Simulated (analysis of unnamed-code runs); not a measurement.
# Gap states of Sn_Se in a monolayer of SnSe₂

Sn on a Se site (Sn_Se) in a single layer of SnSe₂, cut from the P3̄m1 crystal, in a cell of 27 atoms before the defect (PBEsol). Dots mark filled levels, two electrons each.

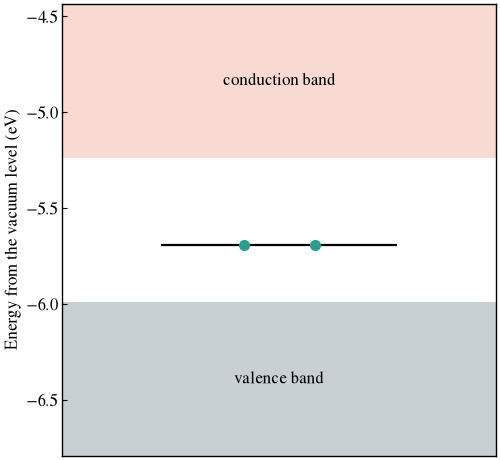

The host's gap runs from 5.99 to 5.24 eV below the vacuum, so it is 0.76 eV wide. Gaps by PBEsol fall short of measured ones as a rule, and spin–orbit coupling, left out here, shifts the band edges too. More than 0.15 eV from its edges the defect has one filled level, 0.30 eV above the valence edge, and no empty one. The neutral defect costs 2.43 eV under Se-rich and 0.95 eV under Sn-rich conditions. One more level (one filled) lies closer to the band edges and is left out, since in such a cell it can't be told from the host's. The layer was cut from the bulk crystal; whether it can stand alone isn't tested. These are one-particle levels of the neutral defect at the zone centre; they show where charge could go, not at which Fermi level the charge changes.

Unless a measurement is named, the values are calculated.

Measured cost of this study's runs, whether or not they are used above (PBEsol, cutoff 420 eV), all on 4 threads of Arm Neoverse V1, shared host:

| run | formula | atoms | k-mesh | wall time |
| --- | --- | --- | --- | --- |
| cell relaxation | SnSe2 | 3 | 10×10×1 | 11 s |
| SCF | SnSe2 | 27 | 2×2×1 | 11 s |
| relaxation of atoms | SnSe2 | 27 | 2×2×1 | 2.1 min |
| SCF and bands | SnSe2 | 3 | 6×6×1 | 5.6 s |
| relaxation of atoms | Sn10Se17 | 27 | 2×2×1 | 12 min |
| SCF | Sn10Se17 | 27 | 2×2×1 | 2.6 min |
